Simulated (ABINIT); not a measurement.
## GeS (Pnma): modes at Γ and the response to a field

Which modes does GeS (Pnma) have at the zone centre?

Program: ABINIT 10.8.3. Level of theory: DFT LDA, scalar-relativistic, plane waves, HGH norm-conserving pseudopotentials. Results are calculated unless marked as measured.

## 1. The structure

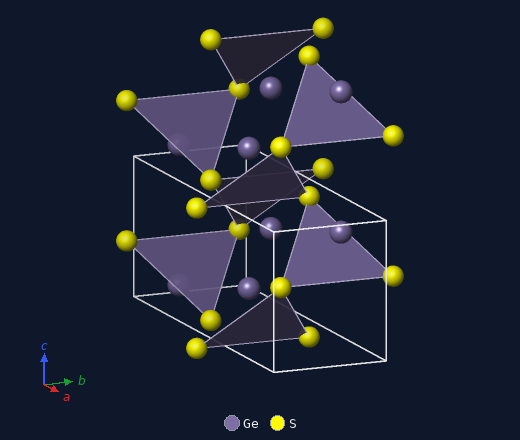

The cell as given, slightly off an axis (germanium purple, sulfur yellow). 1×1×2 cells are drawn. Some periodic images of atoms are drawn too.

## 2. A first look

A first run with smearing and empty bands tells whether the crystal has a gap, which decides between fixed occupations and smearing later on.

The input, probe.abi:

```
# ground state
tolvrs 1.0d-08
prtden 1
prtwf 1

# basis, mesh and filling
ecut 24.0
ixc 7
ngkpt 2 6 4
nshiftk 1
shiftk 0.0 0.0 0.0
istwfk *1
occopt 7
tsmear 0.005
nband 29
nstep 100
diemac 9.0
prtebands 0
prtgsr 0
useylm 1

# cell and atoms
acell 3*1.0 Angstrom
rprim 
    10.481 0.0 0.0
    0.0 3.646 0.0
    0.0 0.0 4.299
ntypat 2
znucl 32 16
natom 8
typat 1 1 1 1 2 2 2 2
xred 
    0.1221000000 0.25 0.1277000000
    0.3779000000 0.75 0.6277000000
    0.6221000000 0.25 0.3723000000
    0.8779000000 0.75 0.8723000000
    0.8495000000 0.25 0.5023000000
    0.6505000000 0.75 0.0023000000
    0.3495000000 0.25 0.9977000000
    0.1505000000 0.75 0.4977000000
pp_dirpath "./pseudo"
pseudos "Ge.hgh, S.hgh"
```

Started as:

```bash
$ OMP_NUM_THREADS=1 mpirun -n 16 abinit probe.abi > probe.log
```

Numbers of over 12 decimals in the logs are rounded to 6 here.

probe.abo, the main output file:

```text
[banners, grids, parts of the stress and lines that vanish by symmetry left out]
- input  file    -> probe.abi
- output file    -> probe.abo
- root for input  files -> probei
[...]
Symmetries : space group Pn m a (# 62); Bravais oP (primitive ortho.)
[...]
mpw =        6264          nfft =      103680          nkpt =          24
[...]
== DATASET  1 ==================================================================
[...]
-    --> not optimal distribution: autoparal keyword recommended in input file <--
[...]
cutoff_energies: {ecut:  24.0, pawecutdg:  -1.0, }
[...]
Exchange-correlation functional for the present dataset will be:
  LDA: Perdew-Wang 92 LSD fit to Ceperley-Alder data - ixc=7
[...]
ETOT  1  -56.548147519242    -5.655E+01 2.798E-02 1.446E+03
 ETOT  2  -56.800095557217    -2.519E-01 6.772E-03 6.800E+02
 ETOT  3  -57.019845339330    -2.197E-01 1.382E-03 6.128E+00
 ETOT  4  -57.021741115579    -1.896E-03 7.800E-04 2.061E-02
 ETOT  5  -57.021745177788    -4.062E-06 2.297E-04 2.888E-03
 ETOT  6  -57.021746330086    -1.152E-06 5.795E-04 1.613E-05
 ETOT  7  -57.021746332973    -2.886E-09 1.074E-04 2.773E-06
 ETOT  8  -57.021746333763    -7.901E-10 2.307E-04 1.693E-08
 ETOT  9  -57.021746333766    -2.721E-12 3.329E-05 7.639E-10
 At SCF step    9       vres2   =  7.64E-10 < tolvrs=  1.00E-08 =>converged.
[...]
sigma(1 1)=  1.28391141E-04  sigma(3 2)=  0.00000000E+00
  sigma(2 2)=  1.25105336E-04  sigma(3 1)=  0.00000000E+00
  sigma(3 3)=  1.26887298E-04  sigma(2 1)=  0.00000000E+00
[...]
convergence: {deltae: -2.721E-12, res2:  7.639E-10, residm:  3.329E-05, diffor: null, }
etotal    :  -5.70217463E+01
[...]
sigma(1 1)=  1.28391141E-04  sigma(3 2)=  0.00000000E+00
  sigma(2 2)=  1.25105336E-04  sigma(3 1)=  0.00000000E+00
  sigma(3 3)=  1.26887298E-04  sigma(2 1)=  0.00000000E+00
[...]
- sigma(1 1)=  3.77739779E+00  sigma(3 2)=  0.00000000E+00
- sigma(2 2)=  3.68072605E+00  sigma(3 1)=  0.00000000E+00
- sigma(3 3)=  3.73315319E+00  sigma(2 1)=  0.00000000E+00
[...]
fcart      2.5592315690E-03 -0.0000000000E+00  1.4035171665E-03
           strten      1.2839114137E-04  1.2510533558E-04  1.2688729787E-04
================================================================================

[key lines of the parts left out:]
pressure_GPa:  -3.7304E+00
```

It took 13 s on 16 MPI ranks of Arm Neoverse V1, shared host; 3.4 min of CPU time.

Read from the output:

| Property | Result |
| --- | --- |
| volume per atom | 20.54 Å³ |
| pressure | -3.730 GPa |
| gap on the k-mesh | 1.034 eV |

A gap of 1.0 eV opens on this mesh, so the crystal is taken as an insulator; the printed pressure holds the stress of the finite basis too.

## 3. Relaxation

The harmonic expansion needs vanishing forces, and a free crystal bears no stress, so cell and atoms are brought to rest. Stress is more sensitive to the basis than forces are: the last 3 Ha under the cutoff are smoothed with ecutsm, and the cutoff is raised above that of the later runs.

The input, relax.abi:

```
# relaxation
ionmov 2
optcell 2
dilatmx 1.08
ntime 40
tolmxf 1.0d-05
tolvrs 1.0d-14
prtwf 0
prtden 0
chksymtnons 0

# basis, mesh and filling
ecut 31.0
ecutsm 3.0
ixc 7
ngkpt 2 6 6
nshiftk 1
shiftk 0.0 0.0 0.0
istwfk *1
occopt 1
nband 20
nstep 100
diemac 9.0
prtebands 0
prtgsr 0
useylm 1

# cell and atoms
acell 3*1.0 Angstrom
rprim 
    10.481 0.0 0.0
    0.0 3.646 0.0
    0.0 0.0 4.299
ntypat 2
znucl 32 16
natom 8
typat 1 1 1 1 2 2 2 2
xred 
    0.1221000000 0.25 0.1277000000
    0.3779000000 0.75 0.6277000000
    0.6221000000 0.25 0.3723000000
    0.8779000000 0.75 0.8723000000
    0.8495000000 0.25 0.5023000000
    0.6505000000 0.75 0.0023000000
    0.3495000000 0.25 0.9977000000
    0.1505000000 0.75 0.4977000000
pp_dirpath "./pseudo"
pseudos "Ge.hgh, S.hgh"
```

Started as:

```bash
$ OMP_NUM_THREADS=1 mpirun -n 16 abinit relax.abi > relax.log
```

relax.abo, the main output file:

```text
[banners, grids, parts of the stress and lines that vanish by symmetry left out]
- input  file    -> relax.abi
- output file    -> relax.abo
- root for input  files -> relaxi
[...]
Symmetries : space group Pn m a (# 62); Bravais oP (primitive ortho.)
[...]
mpw =       11548          nfft =      194400          nkpt =          32
[...]
== DATASET  1 ==================================================================
[...]
cutoff_energies: {ecut:  31.0, pawecutdg:  -1.0, }
[...]
Exchange-correlation functional for the present dataset will be:
  LDA: Perdew-Wang 92 LSD fit to Ceperley-Alder data - ixc=7
[...]
ETOT  1  -56.527832991819    -5.653E+01 4.285E-02 2.610E+03
 ETOT  2  -56.826720988910    -2.989E-01 2.068E-03 1.139E+03
 ETOT  3  -57.023772313766    -1.971E-01 1.196E-03 1.232E+01
 ETOT  4  -57.025920125263    -2.148E-03 8.701E-05 1.375E-01
 ETOT  5  -57.025936523654    -1.640E-05 7.373E-06 8.831E-03
[...]
At SCF step   16       vres2   =  4.82E-15 < tolvrs=  1.00E-14 =>converged.
[...]
sigma(1 1)=  1.10171897E-04  sigma(3 2)=  0.00000000E+00
  sigma(2 2)=  1.07904592E-04  sigma(3 1)=  0.00000000E+00
  sigma(3 3)=  1.06245614E-04  sigma(2 1)=  0.00000000E+00
[...]
convergence: {deltae: -1.492E-13, res2:  4.824E-15, residm:  4.068E-15, diffor: null, }
etotal    :  -5.70259384E+01
[...]
ETOT  1  -57.026295434597    -5.703E+01 7.917E+02 6.742E+00
[...]
At SCF step   14       vres2   =  5.10E-16 < tolvrs=  1.00E-14 =>converged.
[...]
sigma(1 1)=  8.82578634E-05  sigma(3 2)=  0.00000000E+00
  sigma(2 2)=  8.57094833E-05  sigma(3 1)=  0.00000000E+00
  sigma(3 3)=  8.56144113E-05  sigma(2 1)=  0.00000000E+00
[...]
convergence: {deltae:  3.553E-14, res2:  5.103E-16, residm:  1.436E-19, diffor: null, }
etotal    :  -5.70270238E+01
[...]
ETOT  1  -57.019089739718    -5.702E+01 7.239E+01 9.256E+01
[...]
At SCF step   14       vres2   =  6.11E-15 < tolvrs=  1.00E-14 =>converged.
[...]
sigma(1 1)=  1.82156171E-06  sigma(3 2)=  0.00000000E+00
  sigma(2 2)= -2.59737819E-06  sigma(3 1)=  0.00000000E+00
  sigma(3 3)=  6.62793777E-06  sigma(2 1)=  0.00000000E+00
[...]
convergence: {deltae: -6.395E-14, res2:  6.111E-15, residm:  3.326E-15, diffor: null, }
etotal    :  -5.70287481E+01
[...]
ETOT  1  -57.028817659615    -5.703E+01 5.642E-05 2.273E-01
[...]
At SCF step   12       vres2   =  6.74E-15 < tolvrs=  1.00E-14 =>converged.
[...]
sigma(1 1)=  3.82595039E-06  sigma(3 2)=  0.00000000E+00
  sigma(2 2)= -1.61640785E-06  sigma(3 1)=  0.00000000E+00
  sigma(3 3)=  9.29570550E-06  sigma(2 1)=  0.00000000E+00
[...]
convergence: {deltae:  5.045E-13, res2:  6.742E-15, residm:  1.661E-17, diffor: null, }
etotal    :  -5.70288507E+01
[...]
ETOT  1  -57.015426838501    -5.702E+01 1.435E+04 1.052E+02
[...]
sigma(1 1)=  6.49913918E-06  sigma(3 2)=  0.00000000E+00
  sigma(2 2)= -1.86147639E-05  sigma(3 1)=  0.00000000E+00
[...]
convergence: {deltae: -5.826E-13, res2:  4.557E-15, residm:  4.524E-15, diffor: null, }
etotal    :  -5.70297558E+01
[...]
ETOT  1  -57.029647903874    -5.703E+01 1.243E-02 1.139E+00
[...]
convergence: {deltae: -3.126E-13, res2:  3.519E-15, residm:  5.501E-17, diffor: null, }
etotal    :  -5.70297995E+01
[...]
ETOT  1  -57.028647515013    -5.703E+01 1.094E+01 9.287E+00
[...]
convergence: {deltae: -9.663E-13, res2:  6.749E-15, residm:  5.267E-17, diffor: null, }
etotal    :  -5.70299592E+01
[...]
ETOT  1  -57.029871125669    -5.703E+01 3.163E-02 1.167E+00
[...]
convergence: {deltae: -2.629E-13, res2:  5.749E-15, residm:  1.339E-15, diffor: null, }
etotal    :  -5.70300678E+01
[...]
ETOT  1  -57.030073150950    -5.703E+01 1.795E+01 6.180E-01
[...]
convergence: {deltae:  1.371E-12, res2:  5.319E-16, residm:  4.947E-18, diffor: null, }
etotal    :  -5.70301342E+01
[...]
ETOT  1  -57.030085037569    -5.703E+01 3.218E-08 5.216E-01
[...]
convergence: {deltae: -4.974E-13, res2:  2.898E-16, residm:  9.640E-19, diffor: null, }
etotal    :  -5.70301467E+01
[...]
convergence: {deltae: -2.842E-14, res2:  4.081E-15, residm:  1.482E-18, diffor: null, }
etotal    :  -5.70301520E+01
[...]
convergence: {deltae: -1.421E-13, res2:  1.810E-15, residm:  5.610E-19, diffor: null, }
etotal    :  -5.70301576E+01
[...]
convergence: {deltae:  7.816E-13, res2:  6.444E-15, residm:  3.099E-17, diffor: null, }
etotal    :  -5.70301602E+01
[...]
convergence: {deltae: -2.700E-13, res2:  9.628E-16, residm:  3.193E-19, diffor: null, }
etotal    :  -5.70301742E+01
[...]
convergence: {deltae:  1.194E-12, res2:  4.664E-15, residm:  3.217E-16, diffor: null, }
etotal    :  -5.70301772E+01
[...]
convergence: {deltae: -2.842E-14, res2:  2.209E-15, residm:  1.878E-17, diffor: null, }
etotal    :  -5.70301772E+01
[...]
ETOT  1  -57.030176708652    -5.703E+01 3.555E-05 6.888E-03
[...]
convergence: {deltae: -1.769E-12, res2:  5.702E-15, residm:  3.539E-17, diffor: null, }
etotal    :  -5.70301773E+01
[...]
ETOT  1  -57.030176172933    -5.703E+01 4.061E-04 1.523E-02
[...]
convergence: {deltae: -2.629E-13, res2:  6.479E-15, residm:  9.778E-19, diffor: null, }
etotal    :  -5.70301775E+01
[...]
ETOT  1  -57.030175750549    -5.703E+01 4.549E-03 2.447E-02
[...]
convergence: {deltae: -6.750E-13, res2:  2.326E-15, residm:  2.127E-19, diffor: null, }
etotal    :  -5.70301779E+01
[...]
ETOT  1  -57.030177586156    -5.703E+01 1.704E-08 9.681E-03
[...]
convergence: {deltae: -8.527E-14, res2:  1.107E-15, residm:  1.278E-19, diffor: null, }
etotal    :  -5.70301784E+01
[...]
ETOT  1  -57.030178385152    -5.703E+01 1.110E-08 4.467E-03
[...]
At SCF step   12       vres2   =  7.09E-16 < tolvrs=  1.00E-14 =>converged.
[...]
sigma(2 2)= -4.03152320E-07  sigma(3 1)=  0.00000000E+00
  sigma(3 3)= -4.02713281E-07  sigma(2 1)=  0.00000000E+00
[...]
convergence: {deltae:  8.527E-13, res2:  7.086E-16, residm:  4.258E-19, diffor: null, }
etotal    :  -5.70301788E+01
[...]
ETOT  1  -57.030177971702    -5.703E+01 9.183E-10 1.025E-02
[...]
ETOT 11  -57.030178861849     4.619E-13 6.489E-19 1.308E-14
 ETOT 12  -57.030178861849    -2.913E-13 1.824E-19 2.145E-16
 At SCF step   12       vres2   =  2.15E-16 < tolvrs=  1.00E-14 =>converged.
[...]
sigma(1 1)= -4.92525487E-08  sigma(3 2)=  0.00000000E+00
  sigma(2 2)= -7.96338534E-08  sigma(3 1)=  0.00000000E+00
  sigma(3 3)= -8.10447903E-08  sigma(2 1)=  0.00000000E+00
[...]
convergence: {deltae: -2.913E-13, res2:  2.145E-16, residm:  1.824E-19, diffor: null, }
etotal    :  -5.70301789E+01
[...]
At Broyd/MD step  33, gradients are converged :
[...]
sigma(1 1)= -4.92525487E-08  sigma(3 2)=  0.00000000E+00
  sigma(2 2)= -7.96338534E-08  sigma(3 1)=  0.00000000E+00
  sigma(3 3)= -8.10447903E-08  sigma(2 1)=  0.00000000E+00
[...]
- sigma(1 1)= -1.44906001E-03  sigma(3 2)=  0.00000000E+00
- sigma(2 2)= -2.34290886E-03  sigma(3 1)=  0.00000000E+00
- sigma(3 3)= -2.38442005E-03  sigma(2 1)=  0.00000000E+00
[...]
fcart      3.0633627790E-06 -0.0000000000E+00  2.4610795596E-06
           strten     -4.9252548672E-08 -7.9633853417E-08 -8.1044790303E-08
================================================================================

[key lines of the parts left out:]
pressure_GPa:   2.0588E-03
Total energy (etotal) [Ha]= -5.70301788618490E+01
```

It took 11 min on 16 MPI ranks; 3 h of CPU time.

Relaxation path (22 of 33):

```
step  energy less that of the first step (eV)  largest force (eV/Å)  volume (Å³)
   1                                   0.0000                0.1507       164.28
   3                                  -0.0765                0.2181       156.92
   4                                  -0.0792                0.1994       156.83
   6                                  -0.1051                0.0580       153.01
   7                                  -0.1094                0.0336       151.61
   9                                  -0.1142                0.0306       151.36
  10                                  -0.1145                0.0315       151.71
  12                                  -0.1148                0.0167       151.93
  13                                  -0.1149                0.0111       151.85
  15                                  -0.1149                0.0078       151.67
  16                                  -0.1150                0.0067       151.56
  18                                  -0.1152                0.0092       151.54
  19                                  -0.1152                0.0087       151.66
  21                                  -0.1152                0.0066       151.78
  22                                  -0.1153                0.0059       151.83
  24                                  -0.1153                0.0035       151.85
  25                                  -0.1153                0.0035       151.78
  27                                  -0.1153                0.0035       151.72
  28                                  -0.1153                0.0034       151.70
  30                                  -0.1154                0.0031       151.65
  31                                  -0.1154                0.0025       151.65
  33                                  -0.1154                0.0003       151.71
```

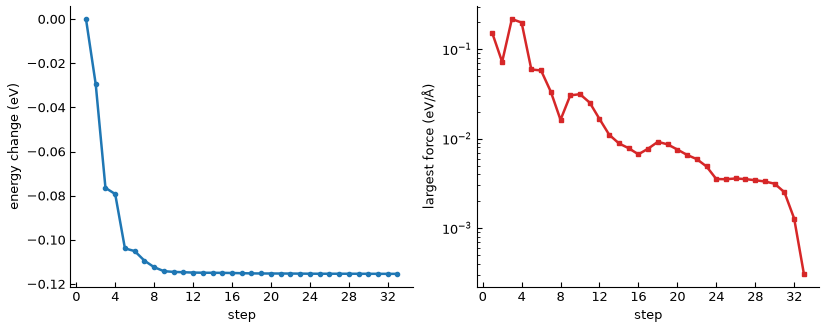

Energy and largest force along the relaxation.

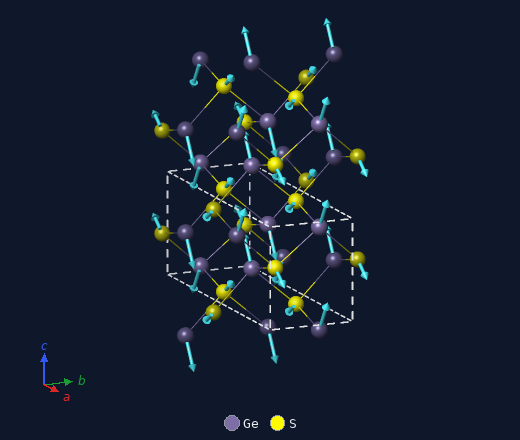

Displacements in the relaxation, exaggerated, measured against the changing cell; the longest in the cell stands for 0.05 Å. 1×1×2 cells are drawn. Some periodic images of atoms are drawn too.

```
conventional cell, symmetrised  before   after  change
                         a (Å)  10.481  10.196  -2.7 %
                         b (Å)   3.646   3.625  -0.6 %
                         c (Å)   4.299   4.104  -4.5 %
              volume (Å³/atom)   20.54   18.96  -7.7 %
```

The atoms that moved most (Å, as changes of fractional coordinates times the final cell):

```
atom      dx     dy      dz  length
 Ge2   0.025  0.000  -0.039   0.047
 Ge4   0.025  0.000   0.039   0.047
 Ge1  -0.025  0.000  -0.039   0.047
 Ge3  -0.025  0.000   0.039   0.047
  S8  -0.027  0.000   0.018   0.032
  S6  -0.027  0.000  -0.018   0.032
  S5   0.027  0.000  -0.018   0.032
  S7   0.027  0.000   0.018   0.032
```

Read from the output:

```
volume per atom : 18.96 Å³
pressure        : 0.002059 GPa
```

The volume changes by -7.7 % in this run and stands -7.7 % from the first cell.

## 4. Self-consistent run for the response

The response is built on these wavefunctions, so the potential is converged far more tightly than an energy would need. The mesh is shifted off Γ, since shifted meshes converge sums over the zone faster.

The input, gs.abi:

```
# ground state
tolvrs 1.0d-16
prtden 1
prtwf 1

# basis, mesh and filling
ecut 24.0
ixc 7
ngkpt 2 8 6
nshiftk 1
shiftk 0.5 0.5 0.5
istwfk *1
occopt 1
nband 20
nstep 100
diemac 9.0
prtebands 0
prtgsr 0
useylm 1

# cell and atoms
acell 3*1.0 Angstrom
rprim 
    10.19602273 0.0 0.0
    0.0 3.625425609 0.0
    0.0 0.0 4.10422963
ntypat 2
znucl 32 16
natom 8
typat 1 1 1 1 2 2 2 2
xred 
    0.1196403445 0.25 0.1180797724
    0.3803596555 0.75 0.6180797724
    0.6196403445 0.25 0.3819202276
    0.8803596555 0.75 0.8819202276
    0.8521140283 0.25 0.4978855108
    0.6478859717 0.75 -0.0021144892
    0.3521140283 0.25 1.0021144892
    0.1478859717 0.75 0.5021144892
pp_dirpath "./pseudo"
pseudos "Ge.hgh, S.hgh"
```

Started as:

```bash
$ OMP_NUM_THREADS=1 mpirun -n 16 abinit gs.abi > gs.log
```

gs.abo, the main output file:

```text
[banners, grids, parts of the stress and lines that vanish by symmetry left out]
- input  file    -> gs.abi
- output file    -> gs.abo
- root for input  files -> gsi
[...]
Symmetries : space group Pn m a (# 62); Bravais oP (primitive ortho.)
[...]
mpw =        5781          nfft =      103680          nkpt =          12
[...]
== DATASET  1 ==================================================================
[...]
-    --> not optimal distribution: autoparal keyword recommended in input file <--
[...]
cutoff_energies: {ecut:  24.0, pawecutdg:  -1.0, }
[...]
Exchange-correlation functional for the present dataset will be:
  LDA: Perdew-Wang 92 LSD fit to Ceperley-Alder data - ixc=7
[...]
ETOT  1  -56.589443409276    -5.659E+01 3.900E-02 1.306E+03
 ETOT  2  -56.866902354516    -2.775E-01 1.398E-04 5.107E+02
 ETOT  3  -57.026905636400    -1.600E-01 8.821E-04 4.831E+00
 ETOT  4  -57.028430598951    -1.525E-03 9.075E-06 3.801E-02
 ETOT  5  -57.028439582634    -8.984E-06 4.398E-07 1.786E-03
[...]
ETOT 13  -57.028440154283    -4.690E-13 3.591E-17 3.466E-15
 ETOT 14  -57.028440154282     7.461E-13 1.403E-18 2.337E-17
 At SCF step   14       vres2   =  2.34E-17 < tolvrs=  1.00E-16 =>converged.
[...]
sigma(1 1)=  3.37964983E-05  sigma(3 2)=  0.00000000E+00
  sigma(2 2)=  2.65091793E-05  sigma(3 1)=  0.00000000E+00
  sigma(3 3)=  2.21016206E-05  sigma(2 1)=  0.00000000E+00
[...]
convergence: {deltae:  7.461E-13, res2:  2.337E-17, residm:  1.403E-18, diffor: null, }
etotal    :  -5.70284402E+01
[...]
sigma(1 1)=  3.37964983E-05  sigma(3 2)=  0.00000000E+00
  sigma(2 2)=  2.65091793E-05  sigma(3 1)=  0.00000000E+00
  sigma(3 3)=  2.21016206E-05  sigma(2 1)=  0.00000000E+00
[...]
- sigma(1 1)=  9.94327310E-01  sigma(3 2)=  0.00000000E+00
- sigma(2 2)=  7.79926980E-01  sigma(3 1)=  0.00000000E+00
- sigma(3 3)=  6.50252129E-01  sigma(2 1)=  0.00000000E+00
[...]
fcart     -9.2563050256E-04 -0.0000000000E+00 -5.2795787561E-04
           strten      3.3796498339E-05  2.6509179253E-05  2.2101620631E-05
================================================================================

[key lines of the parts left out:]
pressure_GPa:  -8.0817E-01
```

Run time: 6.7 s. Hardware: 16 MPI ranks.

This step gave:

| Quantity | Value |
| --- | --- |
| pressure | -0.8082 GPa |

The cell stands at -0.81 GPa: the relaxation ran with a smoothed and higher cutoff and on another k mesh.

## 5. Empty bands

Empty bands on the ground state's density check that the gap assumed so far is there in this cell.

The input, gap.abi:

```
# empty bands on the ground state's density
iscf -2
getden_filepath "gso_DEN"
tolwfr 1.0d-12
nbdbuf 2
prtwf 0

# basis, mesh and filling
ecut 24.0
ixc 7
ngkpt 2 8 6
nshiftk 1
shiftk 0.0 0.0 0.0
istwfk *1
occopt 1
nband 24
nstep 100
diemac 9.0
prtebands 0
prtgsr 0
useylm 1

# cell and atoms
acell 3*1.0 Angstrom
rprim 
    10.19602273 0.0 0.0
    0.0 3.625425609 0.0
    0.0 0.0 4.10422963
ntypat 2
znucl 32 16
natom 8
typat 1 1 1 1 2 2 2 2
xred 
    0.1196403445 0.25 0.1180797724
    0.3803596555 0.75 0.6180797724
    0.6196403445 0.25 0.3819202276
    0.8803596555 0.75 0.8819202276
    0.8521140283 0.25 0.4978855108
    0.6478859717 0.75 -0.0021144892
    0.3521140283 0.25 1.0021144892
    0.1478859717 0.75 0.5021144892
pp_dirpath "./pseudo"
pseudos "Ge.hgh, S.hgh"
```

Started as:

```bash
$ OMP_NUM_THREADS=1 mpirun -n 16 abinit gap.abi > gap.log
```

gap.abo, the main output file:

```text
[banners, grids, parts of the stress and lines that vanish by symmetry left out]
- input  file    -> gap.abi
- output file    -> gap.abo
- root for input  files -> gapi
[...]
Symmetries : space group Pn m a (# 62); Bravais oP (primitive ortho.)
[...]
mpw =        5802          nfft =      103680          nkpt =          40
[...]
== DATASET  1 ==================================================================
[...]
-    --> not optimal distribution: autoparal keyword recommended in input file <--
[...]
cutoff_energies: {ecut:  24.0, pawecutdg:  -1.0, }
[...]
Exchange-correlation functional for the present dataset will be:
  LDA: Perdew-Wang 92 LSD fit to Ceperley-Alder data - ixc=7
[...]
-outvars: echo values of variables after computation
            acell      1.8897261259E+00  1.8897261259E+00  1.8897261259E+00 Bohr
================================================================================
```

The job ended after 11 s (16 MPI ranks).

Numbers from this step:

```
gap on the k-mesh : 0.7456 eV
```

In this cell the gap on the mesh is 0.75 eV, indirect (smallest direct 0.96 eV), so fixed occupations hold.

(Part 1 of 2 ends here.)

[Host names and launcher messages were left out of these logs when they were recorded.]

[Logs are printed without paths, hosts, clocks, repeated set-up lines and the standing remarks that a program may print on its own settings, such as how far it seeks lower states.]

[Hosts, paths, dates, database ids (printed as entryN), source tags and the programs' standing remarks are cut or masked in the printed files.]
